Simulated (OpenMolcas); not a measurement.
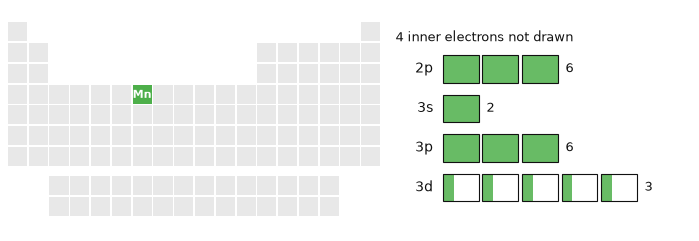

**Figure 1.** Left, the place of manganese in the periodic table; right, the outer shells of the leading configuration of the lowest level: a box for each of the 2l + 1 orbitals, shaded by the share of the shell that is filled, with the electron count at the right.

# Multiconfigurational calculation for Mn⁴⁺ (part 1 of 2)

- system: Mn⁴⁺, among 2 point charges of −2.5 e at 1.97 Å, linear (D∞h), whose field is part of the energies.
- method: state-averaged CASSCF, active space 3 electrons in the shell 3d, basis ANO-RCC-VDZP, DKH2 scalar Hamiltonian, spin-orbit coupling by RASSI with atomic mean-field integrals (OpenMolcas)

### Input file
```
&GATEWAY
Coord
1

Mn 0.0 0.0 0.0
Basis=ANO-RCC-VDZP
Group=XYZ
NoMove
AngMom=0.0 0.0 0.0
AMFI
XField
1 Angstrom 0
0.000000 0.000000 1.970000 -2.500000
&SEWARD
&RASSCF
FileOrb=start.orb
Symmetry=1
Spin=4
nActEl=3 0 0
Inactive=3 6
Ras2=5 0
CIRoot=10 10 1
SDav=10
CIMx=300
Iter=120 100
PrWF=0.3
OrbListing=Nothing
MaxOrb=0
>>> COPY $Project.JobIph JOB001
&RASSCF
FileOrb=start.orb
Symmetry=1
Spin=2
nActEl=3 0 0
Inactive=3 6
Ras2=5 0
CIRoot=40 40 1
SDav=40
CIMx=300
Iter=120 100
PrWF=0.3
OrbListing=Nothing
MaxOrb=0
>>> COPY $Project.JobIph JOB002
&RASSI
NrOfJobIphs=2 10 40
1 2 3 4 5 6 7 8 9 10
1 2 3 4 5 6 7 8 9 10 11 12 13 14 15 16 17 18 19 20 21 22 23 24 25 26 27
28 29 30 31 32 33 34 35 36 37 38 39 40
IphNames
JOB001
JOB002
EJob
SpinOrbit
DIPRint=1.0
SOCoupling=1000.0
Subsets=2
Property=9
'ANGMOM' 1 'ANGMOM' 2 'ANGMOM' 3 'MLTPL  1' 1 'MLTPL  1' 2 'MLTPL  1' 3
'AMFI' 1 'AMFI' 2 'AMFI' 3
SOProperty=3
'ANGMOM' 1 'ANGMOM' 2 'ANGMOM' 3
```

The file start.orb holds starting orbitals from an earlier step. A driver script formed the levels outside the program, from RASSI's spin-orbit matrix and the active-space energies, averaged over the components of each term or state.

Hardware: 1 thread of Arm Neoverse V2, 24 GiB of memory available, shared host.

Run as:
```bash
OMP_NUM_THREADS=1 MOLCAS_MEM=1689 MOLCAS_PROJECT=a pymolcas a.inp > a.log  # once for each step of the input, in one work folder
```

### The program's output (extracts)
```
--- SEWARD ---
Basis set label: MN.ANO-RCC...5S4P2D1F.

      Electronic valence basis set:
      ------------------
      Associated Effective Charge  25.000000 au
      Associated Actual Charge     25.000000 au
      Nuclear Model: Point charge

      Shell  nPrim  nBasis  Cartesian Spherical Contaminant
         s      21       5        X
         p      15       4        X
         d      10       2                 X
         f       6       1                 X
                  Relativistic Douglas-Kroll-Hess integrals:
                    - DKH order of Hamiltonian: 2
                    - DKH order of Properties : 0
                  Atomic mean-field integrals
--- RASSCF ---
Wave function specifications:
      -----------------------------

      Number of closed shell electrons          18
      Number of electrons in active shells       3
      Max number of holes in RAS1 space          0
      Max nr of electrons in RAS3 space          0
      Number of inactive orbitals                9
      Number of active orbitals                  5
      Number of secondary orbitals              20
      Spin quantum number                      1.5
      State symmetry                             1
Orbital specifications:
      -----------------------

      Symmetry species                           1   2
                                                ag  au
      Frozen orbitals                            0   0
      Inactive orbitals                          3   6
      Active orbitals                            5   0
      RAS1 orbitals                              0   0
      RAS2 orbitals                              5   0
      RAS3 orbitals                              0   0
      Secondary orbitals                         7  13
      Deleted orbitals                           0   0
      Number of basis functions                 15  19
      Number of CSFs                            10
      Number of root(s) required                10
      Iter CI   SX   CI       RASSCF       Energy    max ROT     max BLB   max BLB  Level Ln srch  Step   QN
          iter iter root      energy       change     param      element    value   shift minimum  type update
 Nr of preliminary CI iterations:   1
      Total energies have been shifted. Add                -1000.00 au
        1   1    7    0  -158.48735341    0.00E+00  -2.43E-01*   6  12 2 -6.35E-01*  0.00   0.00    SX    NO
        2   1    7    0  -158.88824661   -4.01E-01* -4.39E-02    4  10 2  2.11E-01*  0.00   0.00    SX    NO
        3   1    7    0  -158.90110179   -1.29E-02* -2.84E-02    6  12 2 -4.68E-02*  0.00   0.00    SX    NO
        4   1    6    0  -158.90306948   -1.97E-03*  1.77E-02    5  11 2  2.40E-02*  0.00   0.00    SX    NO
        5   1    6    0  -158.90347035   -4.01E-04*  7.31E-03    6  12 2 -1.10E-02*  0.00   0.67    QN   YES
        6   1    5    0  -158.90360736   -1.37E-04* -4.71E-04    6  12 2 -4.55E-04*  0.00   1.03    QN   YES
        7   1    5    0  -158.90360765   -2.83E-07*  2.30E-04    6   9 1 -1.58E-04*  0.00   0.71    QN   YES
        8   1    4    0  -158.90360772   -6.88E-08*  6.27E-06    5  11 2  6.03E-06   0.00   0.99    QN   YES
        9   1    2    0  -158.90360772   -5.78E-11   2.72E-07    6  12 2 -6.65E-07   0.00   0.95    QN   YES
      Convergence after  9 iterations
       10   1    2    0  -158.90360772    0.00E+00   2.72E-07    6  12 2 -6.81E-08   0.00   0.95    QN   YES
      Natural orbitals and occupation numbers for root  1
      sym 1:   0.854304   0.145696   0.145696   0.854304   1.000000
      Natural orbitals and occupation numbers for root  2
      sym 1:   0.854304   0.854304   0.145696   0.145696   1.000000
      Natural orbitals and occupation numbers for root  3
      sym 1:   0.939245   0.060755   1.000000   0.060755   0.939245
::    RASSCF root number  1 Total energy:  -1158.94833257
::    RASSCF root number  2 Total energy:  -1158.94833257
::    RASSCF root number  3 Total energy:  -1158.94572793
::    RASSCF root number  4 Total energy:  -1158.93487433
::    RASSCF root number  5 Total energy:  -1158.93487433
::    RASSCF root number  6 Total energy:  -1158.91494842
::    RASSCF root number  7 Total energy:  -1158.91494842
::    RASSCF root number  8 Total energy:  -1158.85005001
::    RASSCF root number  9 Total energy:  -1158.85005001
::    RASSCF root number 10 Total energy:  -1158.79393857
--- RASSCF ---
Wave function specifications:
      -----------------------------

      Number of closed shell electrons          18
      Number of electrons in active shells       3
      Max number of holes in RAS1 space          0
      Max nr of electrons in RAS3 space          0
      Number of inactive orbitals                9
      Number of active orbitals                  5
      Number of secondary orbitals              20
      Spin quantum number                      0.5
      State symmetry                             1
Orbital specifications:
      -----------------------

      Symmetry species                           1   2
                                                ag  au
      Frozen orbitals                            0   0
      Inactive orbitals                          3   6
      Active orbitals                            5   0
      RAS1 orbitals                              0   0
      RAS2 orbitals                              5   0
      RAS3 orbitals                              0   0
      Secondary orbitals                         7  13
      Deleted orbitals                           0   0
      Number of basis functions                 15  19
      Number of CSFs                            40
      Number of root(s) required                40
      Iter CI   SX   CI       RASSCF       Energy    max ROT     max BLB   max BLB  Level Ln srch  Step   QN
          iter iter root      energy       change     param      element    value   shift minimum  type update
 Nr of preliminary CI iterations:   1
      Total energies have been shifted. Add                -1000.00 au
        1   1    7    0  -158.77066609    0.00E+00  -1.51E-02    6  13 1 -1.21E-02*  0.00   0.00    SX    NO
        2   1    6    0  -158.77132497   -6.59E-04*  5.03E-03    6  12 2 -1.19E-02*  0.00   0.00    SX    NO
        3   1    6    0  -158.77140539   -8.04E-05*  2.64E-03    6  12 2  4.71E-03*  0.00   0.00    SX    NO
        4   1    6    0  -158.77142202   -1.66E-05*  1.36E-03    6  12 2 -2.21E-03*  0.00   0.00    SX    NO
        5   1    5    0  -158.77142564   -3.62E-06*  4.69E-04    6  12 2  1.02E-03*  0.00   0.68    QN   YES
        6   1    4    0  -158.77142665   -1.01E-06*  1.40E-05    6  10 1 -6.61E-06   0.00   1.00    QN   YES
        7   1    4    0  -158.77142665   -1.17E-10  -4.05E-06    6   9 1  2.68E-06   0.00   0.71    QN   YES
      Convergence after  7 iterations
        8   1    4    0  -158.77142665   -2.23E-11  -4.05E-06    6  12 2  1.11E-08   0.00   0.71    QN   YES
      Natural orbitals and occupation numbers for root  1
      sym 1:   0.266723   0.866638   0.733277   0.266723   0.866638
      Natural orbitals and occupation numbers for root  2
      sym 1:   0.266723   0.866638   0.733277   0.266723   0.866638
      Natural orbitals and occupation numbers for root  3
      sym 1:   0.500000   0.836484   0.327033   0.500000   0.836484
::    RASSCF root number  1 Total energy:  -1158.85553821
::    RASSCF root number  2 Total energy:  -1158.85553821
::    RASSCF root number  3 Total energy:  -1158.85277425
::    RASSCF root number  4 Total energy:  -1158.85277425
::    RASSCF root number  5 Total energy:  -1158.85232451
::    RASSCF root number  6 Total energy:  -1158.85232451
::    RASSCF root number  7 Total energy:  -1158.84769036
::    RASSCF root number  8 Total energy:  -1158.84769036
::    RASSCF root number  9 Total energy:  -1158.84230916
::    RASSCF root number 10 Total energy:  -1158.84230916
::    RASSCF root number 11 Total energy:  -1158.83621033
::    RASSCF root number 12 Total energy:  -1158.83098363
::    RASSCF root number 13 Total energy:  -1158.83098363
::    RASSCF root number 14 Total energy:  -1158.82540453
::    RASSCF root number 15 Total energy:  -1158.82024702
::    RASSCF root number 16 Total energy:  -1158.82024702
::    RASSCF root number 17 Total energy:  -1158.81180748
::    RASSCF root number 18 Total energy:  -1158.80623390
::    RASSCF root number 19 Total energy:  -1158.80623390
::    RASSCF root number 20 Total energy:  -1158.79952414
::    RASSCF root number 21 Total energy:  -1158.79952414
::    RASSCF root number 22 Total energy:  -1158.79351672
::    RASSCF root number 23 Total energy:  -1158.79112728
::    RASSCF root number 24 Total energy:  -1158.79112728
::    RASSCF root number 25 Total energy:  -1158.78221407
::    RASSCF root number 26 Total energy:  -1158.78221407
::    RASSCF root number 27 Total energy:  -1158.78106094
::    RASSCF root number 28 Total energy:  -1158.78106094
::    RASSCF root number 29 Total energy:  -1158.72598504
::    RASSCF root number 30 Total energy:  -1158.72598504
```

(Continued in part 2.) Outcome of the run: converged.

Run time: the OpenMolcas run behind this needed 8.5 s of wall time on one thread of Arm Neoverse V2. The machine was shared with other jobs.
